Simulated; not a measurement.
## C: geometry relaxation (part 1 of 2)

- system: C (P6₃/mmc, 4 atoms in the cell)
- method: DFT PBE+D3(BJ), scalar-relativistic, plane waves, PAW, no spin polarisation

The structure derives from an entry of the Crystallography Open Database. It belongs to a series of runs on one base structure; here: volume × 1.02, shape and atoms relaxed.

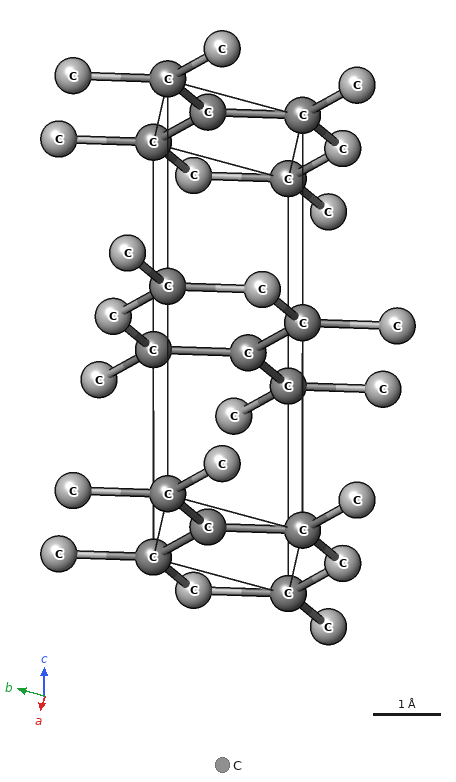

The input geometry (ball-and-stick view of the cell of the calculation, seen at an oblique angle; neighbours outside the cell are drawn fainter).

### Input
```yaml
crystal:
  lattice:
    - [2.4813045112, 0.0, 0.0]
    - [-1.2406522556, 2.1488727412, 0.0]
    - [0.0, 0.0, 6.7830595236]
  atoms:
    - { symbol: C, position: [0.0, 0.0, 0.0025] }
    - { symbol: C, position: [0.0, 0.0, 0.5025] }
    - { symbol: C, position: [0.3333333333, 0.6666666667, 0.0025] }
    - { symbol: C, position: [0.6666666667, 0.3333333333, 0.5025] }
basis:
  ecutwfc: 420
kpoints:
  mp_grid: { grid: [18, 18, 6] }
hamiltonian:
  xc: pbe
  dispersion: d3bj
scf:
  occupations: { method: fermi_dirac, width: 0.15 }
output:
  forces: true
  stress: true
  eigenvalues: true
  write_density: true
  write_potential: true
  elf: true
  volumetric_format: npy
relax:
  adjacent_minimum: "off"
  f_tol: 0.001
  max_steps: 60
  cell: { stress_tol: 0.01, fix: [volume] }
```

Hardware: 1 thread of Intel Xeon (Sapphire Rapids), 32 GiB of memory available, shared host.

Launch command:
```bash
dft run input.yaml --threads 1 --pin off --max-ram 3072MiB --backend cpu --events-out ev --progress --plain --runs-dir out
```

### What the program printed
```
Engine: dft, x86_64-unknown-linux-gnu
Pseudopotentials: kind: paw
Pseudopotential: C, paw, valence charge 4, recommended cutoff 420 eV (normal), C.paw
Functional definition: PBE
  parameter kappa = 0.804
  parameter beta = 0.06672455060314922
  exchange = pbe_x(kappa = kappa, mu = beta*pi^2/3)
  correlation = pbe_c(beta = beta)
Crystal: 4 atoms, lattice volume = 36.167 Å³
Basis set: ecut = 420 eV, 665 PW (Γ), exchange–correlation on 36×36×96 points (8 copies of the dense FFT grid, shifted against one another)
Bands: 12, of which v1, the nominal top of the filled ones, is band 8 counted from 1 (7 counted from 0)
Symmetry: 24 space group operations
Space group: P63/mmc (ITA 194), of the structure as read, at distance tolerance 3.3e-5 Å
k-points: 148 of 1944
Non-local potential: C, projectors of the file, l = 0: 2, l = 1: 2, l = 2: 1
PAW form: soft (Blöchl's): semilocal exchange-correlation on the pseudo side does not see the compensation charge
PAW one-centre angular grid: C, 110 points (default); XC on 64 Gauss nodes
Initial density: superposition of atomic densities (neutral atoms: chi_scale 0, normalization atom), corrected by the library's trained network
Initial wavefunctions: pseudopotential atomic-orbital guess
Functional: x = pbe(κ = 0.804, μ = 0.2195149727645171), c = pbe(β = 0.06672455060314922)
SCF iter   1: F=—  HF=-1004.329110 eV  |F-HF|=—  |Δ(HF+E_count)|=         —  Δρ=2.74e-3  dr2=2.30e-3  ethr=1.77e-3  ⟨swp⟩=5.2  Hψ=9535  notcnv=0
preconditioner: auto → none  [metal: Δε(μ)=0.007 eV  Ē_g=15.559 eV  σ=0.150 eV  W_gap=0.01  n_scr=4 (ndim 8)  ℏωp=24.7 eV  f_vac=0.004  D(μ)=0.07/eV (n_scr^D=0)  sad-step TF]
SCF iter   2: F=—  HF=-1004.329566 eV  |F-HF|=—  |Δ(HF+E_count)|=   4.56e-4  Δρ=1.67e-3  dr2=1.03e-3  ethr=1.44e-5  ⟨swp⟩=1.8  Hψ=3526  notcnv=0
SCF iter   3: F=—  HF=-1004.329464 eV  |F-HF|=—  |Δ(HF+E_count)|=   1.02e-4  Δρ=3.18e-4  dr2=1.43e-5  ethr=6.46e-6  ⟨swp⟩=2.1  Hψ=2966  notcnv=0
SCF iter   4: F=—  HF=-1004.329496 eV  |F-HF|=—  |Δ(HF+E_count)|=   3.29e-5  Δρ=5.27e-5  dr2=8.39e-7  ethr=8.96e-8  ⟨swp⟩=2.2  Hψ=2775  notcnv=0
iter 5 did not close the SCF: its close was put off for the readings that it lacked (scf_convergence_deferred on its scf_iter line)
SCF iter   5: F=-1004.329497 eV  HF=-1004.329497 eV  |F-HF|=1.27e-8  |Δ(HF+E_count)|=   2.25e-7  Δρ=1.46e-5  dr2=3.70e-8  ethr=5.25e-9  ⟨swp⟩=2.4  Hψ=2974  notcnv=0
SCF iter   6: F=-1004.329497 eV  HF=-1004.329497 eV  |F-HF|=3.97e-10  |Δ(HF+E_count)|=   4.66e-9  Δρ=1.99e-6  dr2=4.58e-10  ethr=2.31e-10  ⟨swp⟩=6.0  Hψ=10825  notcnv=0
SCF 1 converged in 6 iterations: F = -1004.329497 eV  dr2 = 4.58e-10
  greatest PAW one-centre occupation: 0.669 electrons in one spin orbital (limit 2), on the C atom at site 1 (counted from 0), in its partial waves of l = 0
relax step   1: F+E_penalty+E_count = -1004.32949662 eV  Δ(F+E_penalty+E_count) = +0.000e0 eV  max|allowed force component| = 3.053e-16 eV/Å  Δτ_max = 0.0000 Å  P = -5.577 GPa  Ω = 36.167 Å³  fix = [volume]  reactions: volume -5.577 GPa  (6 SCF iters, dr2 threshold 1.00e-7 eV, accepted)
Basis set: ecut = 420 eV, 677 PW (Γ), exchange–correlation on 36×36×96 points (8 copies of the dense FFT grid, shifted against one another)
Initial density: handed on by an earlier stage of this run
Initial wavefunctions: those handed on with the density
iter 1 solved again at ethr=7.61e-6 eV; its pass at ethr=3.10e-3 eV (dr2=1.22e-3 eV) is discarded
SCF iter   1: F=—  HF=-1004.339835 eV  |F-HF|=—  |Δ(HF+E_count)|=         —  Δρ=2.20e-3  dr2=1.15e-3  ethr=7.61e-6  ⟨swp⟩=1.9  Hψ=14162  notcnv=0
preconditioner: auto → none  [metal: Δε(μ)=0.007 eV  Ē_g=15.649 eV  σ=0.150 eV  W_gap=0.01  n_scr=4 (ndim 8)  ℏωp=24.7 eV  f_vac=0.007  D(μ)=0.07/eV (n_scr^D=0)]
SCF iter   2: F=—  HF=-1004.339517 eV  |F-HF|=—  |Δ(HF+E_count)|=   3.18e-4  Δρ=8.78e-4  dr2=1.37e-4  ethr=7.21e-6  ⟨swp⟩=2.8  Hψ=2931  notcnv=0
SCF iter   3: F=—  HF=-1004.339535 eV  |F-HF|=—  |Δ(HF+E_count)|=   1.82e-5  Δρ=1.24e-4  dr2=1.77e-6  ethr=8.58e-7  ⟨swp⟩=2.6  Hψ=3027  notcnv=0
iter 4 did not close the SCF: its close was put off for the readings that it lacked (scf_convergence_deferred on its scf_iter line)
SCF iter   4: F=-1004.339537 eV  HF=-1004.339537 eV  |F-HF|=1.83e-9  |Δ(HF+E_count)|=   1.49e-6  Δρ=3.70e-6  dr2=2.20e-9  ethr=1.11e-8  ⟨swp⟩=2.6  Hψ=2994  notcnv=0
iter 5 did not close the SCF: its close was put off for the readings that it lacked (scf_convergence_deferred on its scf_iter line)
SCF iter   5: F=-1004.339537 eV  HF=-1004.339537 eV  |F-HF|=3.99e-11  |Δ(HF+E_count)|=   2.06e-9  Δρ=6.72e-7  dr2=8.49e-11  ethr=1.38e-11  ⟨swp⟩=2.1  Hψ=2997  notcnv=0
SCF iter   6: F=-1004.339537 eV  HF=-1004.339537 eV  |F-HF|=1.82e-12  |Δ(HF+E_count)|=  7.56e-11  Δρ=1.46e-7  dr2=3.92e-12  ethr=1.00e-12  ⟨swp⟩=4.4  Hψ=9021  notcnv=0
SCF 2 converged in 6 iterations: F = -1004.339537 eV  dr2 = 3.92e-12
  greatest PAW one-centre occupation: 0.671 electrons in one spin orbital (limit 2), on the C atom at site 1 (counted from 0), in its partial waves of l = 0
relax step   2: F+E_penalty+E_count = -1004.33953658 eV  Δ(F+E_penalty+E_count) = -1.004e-2 eV  max|allowed force component| = 7.615e-16 eV/Å  Δτ_max = 0.0000 Å  P = -2.007 GPa  Ω = 36.167 Å³  energy of the carried Pulay correction = -2.104e-4 eV  fix = [volume]  reactions: volume -2.007 GPa  (6 SCF iters, dr2 threshold 4.00e-7 eV, accepted)
Basis set: ecut = 420 eV, 689 PW (Γ), exchange–correlation on 36×36×96 points (8 copies of the dense FFT grid, shifted against one another)
iter 1 solved again at ethr=7.24e-7 eV; its pass at ethr=3.10e-3 eV (dr2=1.16e-4 eV) is discarded
SCF iter   1: F=—  HF=-1004.340304 eV  |F-HF|=—  |Δ(HF+E_count)|=         —  Δρ=8.27e-4  dr2=1.62e-4  ethr=7.24e-7  ⟨swp⟩=2.2  Hψ=13756  notcnv=0
preconditioner: auto → none  [metal: Δε(μ)=0.006 eV  Ē_g=15.677 eV  σ=0.150 eV  W_gap=0.01  n_scr=4 (ndim 8)  ℏωp=24.7 eV  f_vac=0.007  D(μ)=0.07/eV (n_scr^D=0)]
SCF iter   2: F=—  HF=-1004.340287 eV  |F-HF|=—  |Δ(HF+E_count)|=   1.76e-5  Δρ=3.30e-4  dr2=1.91e-5  ethr=7.24e-7  ⟨swp⟩=2.7  Hψ=2995  notcnv=0
iter 3 did not close the SCF: its close was put off for the readings that it lacked (scf_convergence_deferred on its scf_iter line)
SCF iter   3: F=-1004.340286 eV  HF=-1004.340285 eV  |F-HF|=2.10e-7  |Δ(HF+E_count)|=   1.09e-6  Δρ=4.79e-5  dr2=2.58e-7  ethr=1.19e-7  ⟨swp⟩=2.6  Hψ=3023  notcnv=0
iter 4 did not close the SCF: its close was put off for the readings that it lacked (scf_convergence_deferred on its scf_iter line)
SCF iter   4: F=-1004.340286 eV  HF=-1004.340286 eV  |F-HF|=2.94e-10  |Δ(HF+E_count)|=   2.17e-7  Δρ=1.32e-6  dr2=3.27e-10  ethr=1.61e-9  ⟨swp⟩=2.6  Hψ=2968  notcnv=0
iter 5 did not close the SCF: its close was put off for the readings that it lacked (scf_convergence_deferred on its scf_iter line)
SCF iter   5: F=-1004.340286 eV  HF=-1004.340286 eV  |F-HF|=1.26e-11  |Δ(HF+E_count)|=  3.25e-10  Δρ=2.37e-7  dr2=7.40e-12  ethr=2.04e-12  ⟨swp⟩=2.1  Hψ=2976  notcnv=0
SCF iter   6: F=-1004.340286 eV  HF=-1004.340286 eV  |F-HF|=0.00e0  |Δ(HF+E_count)|=  1.56e-11  Δρ=3.78e-8  dr2=3.20e-13  ethr=1.00e-12  ⟨swp⟩=4.8  Hψ=8159  notcnv=0
SCF 3 converged in 6 iterations: F = -1004.340286 eV  dr2 = 3.20e-13
  greatest PAW one-centre occupation: 0.672 electrons in one spin orbital (limit 2), on the C atom at site 1 (counted from 0), in its partial waves of l = 0
relax step   3: F+E_penalty+E_count = -1004.34028563 eV  Δ(F+E_penalty+E_count) = -7.491e-4 eV  max|allowed force component| = 6.846e-16 eV/Å  Δτ_max = 0.0000 Å  P = -0.645 GPa  Ω = 36.167 Å³  energy of the carried Pulay correction = -2.896e-4 eV  fix = [volume]  reactions: volume -0.645 GPa  (6 SCF iters, dr2 threshold 4.00e-7 eV, accepted)
Initial wavefunctions: pseudopotential atomic-orbital guess (no wavefunctions were taken with the density)
iter 1 solved again at ethr=1.29e-7 eV; its pass at ethr=3.10e-3 eV (dr2=2.06e-5 eV) is discarded
SCF iter   1: F=—  HF=-1004.340812 eV  |F-HF|=—  |Δ(HF+E_count)|=         —  Δρ=7.96e-5  dr2=2.79e-7  ethr=1.29e-7  ⟨swp⟩=3.8  Hψ=15079  notcnv=0
preconditioner: auto → none  [metal: Δε(μ)=0.007 eV  Ē_g=15.672 eV  σ=0.150 eV  W_gap=0.01  n_scr=4 (ndim 8)  ℏωp=24.7 eV  f_vac=0.007  D(μ)=0.07/eV (n_scr^D=0)]
SCF iter   2: F=—  HF=-1004.340838 eV  |F-HF|=—  |Δ(HF+E_count)|=   2.62e-5  Δρ=4.02e-5  dr2=6.71e-8  ethr=1.74e-9  ⟨swp⟩=2.7  Hψ=2884  notcnv=0
SCF iter   3: F=—  HF=-1004.340838 eV  |F-HF|=—  |Δ(HF+E_count)|=   5.32e-7  Δρ=1.75e-6  dr2=1.89e-10  ethr=4.19e-10  ⟨swp⟩=2.1  Hψ=2942  notcnv=0
SCF iter   4: F=—  HF=-1004.340838 eV  |F-HF|=—  |Δ(HF+E_count)|=   1.53e-9  Δρ=2.00e-7  dr2=8.35e-12  ethr=1.18e-12  ⟨swp⟩=2.4  Hψ=3026  notcnv=0
iter 5 did not close the SCF: its close was put off for the readings that it lacked (scf_convergence_deferred on its scf_iter line)
SCF iter   5: F=-1004.340838 eV  HF=-1004.340838 eV  |F-HF|=2.27e-13  |Δ(HF+E_count)|=  2.52e-11  Δρ=1.88e-8  dr2=6.55e-14  ethr=1.00e-12  ⟨swp⟩=1.0  Hψ=1776  notcnv=0
iter 6 did not close the SCF: its close was put off for the readings that it lacked (scf_convergence_deferred on its scf_iter line)
SCF iter   6: F=-1004.340838 eV  HF=-1004.340838 eV  |F-HF|=3.41e-13  |Δ(HF+E_count)|=  3.41e-13  Δρ=7.17e-9  dr2=1.63e-14  ethr=1.00e-12  ⟨swp⟩=1.0  Hψ=1776  notcnv=0
iter 7 did not close the SCF: its close was put off for the readings that it lacked (scf_convergence_deferred on its scf_iter line)
SCF iter   7: F=-1004.340838 eV  HF=-1004.340838 eV  |F-HF|=1.14e-13  |Δ(HF+E_count)|=    0.00e0  Δρ=2.82e-9  dr2=2.10e-15  ethr=1.00e-12  ⟨swp⟩=1.0  Hψ=1776  notcnv=0
iter 8 did not close the SCF: its close was put off for the readings that it lacked (scf_convergence_deferred on its scf_iter line)
SCF iter   8: F=-1004.340838 eV  HF=-1004.340838 eV  |F-HF|=1.14e-13  |Δ(HF+E_count)|=  1.14e-13  Δρ=2.03e-9  dr2=1.14e-15  ethr=1.00e-12  ⟨swp⟩=1.0  Hψ=1776  notcnv=0
SCF iter   9: F=-1004.340838 eV  HF=-1004.340838 eV  |F-HF|=3.41e-13  |Δ(HF+E_count)|=  2.27e-13  Δρ=8.62e-10  dr2=2.23e-16  ethr=1.00e-12  ⟨swp⟩=2.2  Hψ=5145  notcnv=0
SCF 4 converged in 9 iterations: F = -1004.340838 eV  dr2 = 2.23e-16
relax step   4: F+E_penalty+E_count = -1004.34083846 eV  Δ(F+E_penalty+E_count) = -5.528e-4 eV  max|allowed force component| = 6.106e-16 eV/Å  Δτ_max = 0.0000 Å  P = -0.630 GPa  Ω = 36.167 Å³  fix = [volume]  reactions: volume -0.630 GPa  stress off target by 9.12e-2 GPa on what of the cell is left free  SCF on the basis re-selected at this cell (its energy is not comparable with the rows above)  (9 SCF iters)
basis re-selected at this cell: Δ(F+E_penalty+E_count) = -5.528e-4 eV, ΔP = +0.015 GPa vs the last step (what re-selecting the basis moved, of the pressure what is left beyond the Pulay correction that the steps carried, after the strain that the cell walked since its last selection, with what the two solves' SCF thresholds leave and, on support functions, any second-order correction that the steps lacked; it is no measure of the basis error at this ecutwfc). This SCF's stress stands 9.12e-2 GPa from its target on what of the cell is left free (relax.cell.stress_tol is 1.00e-2 GPa) and its largest allowed force component is 6.11e-16 eV/Å (relax.f_tol is 1.00e-3 eV/Å): not within both, so this SCF does not close the relaxation
iter 1 solved again at ethr=2.72e-9 eV; its pass at ethr=3.10e-3 eV (dr2=4.36e-7 eV) is discarded
SCF iter   1: F=—  HF=-1004.340811 eV  |F-HF|=—  |Δ(HF+E_count)|=         —  Δρ=5.07e-5  dr2=6.05e-7  ethr=2.72e-9  ⟨swp⟩=2.2  Hψ=13690  notcnv=0
preconditioner: auto → none  [metal: Δε(μ)=0.007 eV  Ē_g=15.674 eV  σ=0.150 eV  W_gap=0.01  n_scr=4 (ndim 8)  ℏωp=24.7 eV  f_vac=0.007  D(μ)=0.07/eV (n_scr^D=0)]
SCF iter   2: F=—  HF=-1004.340836 eV  |F-HF|=—  |Δ(HF+E_count)|=   2.53e-5  Δρ=2.01e-5  dr2=7.14e-8  ethr=2.72e-9  ⟨swp⟩=2.4  Hψ=2984  notcnv=0
iter 3 did not close the SCF: its close was put off for the readings that it lacked (scf_convergence_deferred on its scf_iter line)
SCF iter   3: F=-1004.340836 eV  HF=-1004.340836 eV  |F-HF|=7.84e-10  |Δ(HF+E_count)|=   3.49e-9  Δρ=2.95e-6  dr2=1.00e-9  ethr=4.46e-10  ⟨swp⟩=2.5  Hψ=2990  notcnv=0
iter 4 did not close the SCF: its close was put off for the readings that it lacked (scf_convergence_deferred on its scf_iter line)
SCF iter   4: F=-1004.340836 eV  HF=-1004.340836 eV  |F-HF|=7.16e-12  |Δ(HF+E_count)|=  8.08e-10  Δρ=1.01e-7  dr2=1.29e-12  ethr=6.26e-12  ⟨swp⟩=2.5  Hψ=2946  notcnv=0
iter 5 did not close the SCF: its close was put off for the readings that it lacked (scf_convergence_deferred on its scf_iter line)
SCF iter   5: F=-1004.340836 eV  HF=-1004.340836 eV  |F-HF|=4.55e-13  |Δ(HF+E_count)|=  8.07e-12  Δρ=2.42e-8  dr2=8.12e-14  ethr=1.00e-12  ⟨swp⟩=1.0  Hψ=1776  notcnv=0
iter 6 did not close the SCF: its close was put off for the readings that it lacked (scf_convergence_deferred on its scf_iter line)
SCF iter   6: F=-1004.340836 eV  HF=-1004.340836 eV  |F-HF|=4.55e-13  |Δ(HF+E_count)|=  6.82e-13  Δρ=9.12e-9  dr2=2.19e-14  ethr=1.00e-12  ⟨swp⟩=1.0  Hψ=1776  notcnv=0
SCF iter   7: F=-1004.340836 eV  HF=-1004.340836 eV  |F-HF|=0.00e0  |Δ(HF+E_count)|=  1.14e-13  Δρ=1.53e-9  dr2=4.86e-16  ethr=1.00e-12  ⟨swp⟩=3.1  Hψ=6323  notcnv=0
SCF 5 converged in 7 iterations: F = -1004.340836 eV  dr2 = 4.86e-16
relax step   5: F+E_penalty+E_count = -1004.34083629 eV  Δ(F+E_penalty+E_count) = +2.168e-6 eV  max|allowed force component| = 3.793e-16 eV/Å  Δτ_max = 0.0000 Å  P = -0.546 GPa  Ω = 36.167 Å³  energy of the carried Pulay correction = -5.263e-6 eV  fix = [volume]  reactions: volume -0.546 GPa  (7 SCF iters, accepted)
iter 1 solved again at ethr=1.37e-7 eV; its pass at ethr=3.10e-3 eV (dr2=2.19e-5 eV) is discarded
```

Time and hardware: the PBE+D3(BJ) fixed-volume relaxation behind this (4 atoms in its input) needed 18 s on one thread of Intel Xeon Platinum 8488C (Sapphire Rapids). The machine was shared, and the program was a development build.
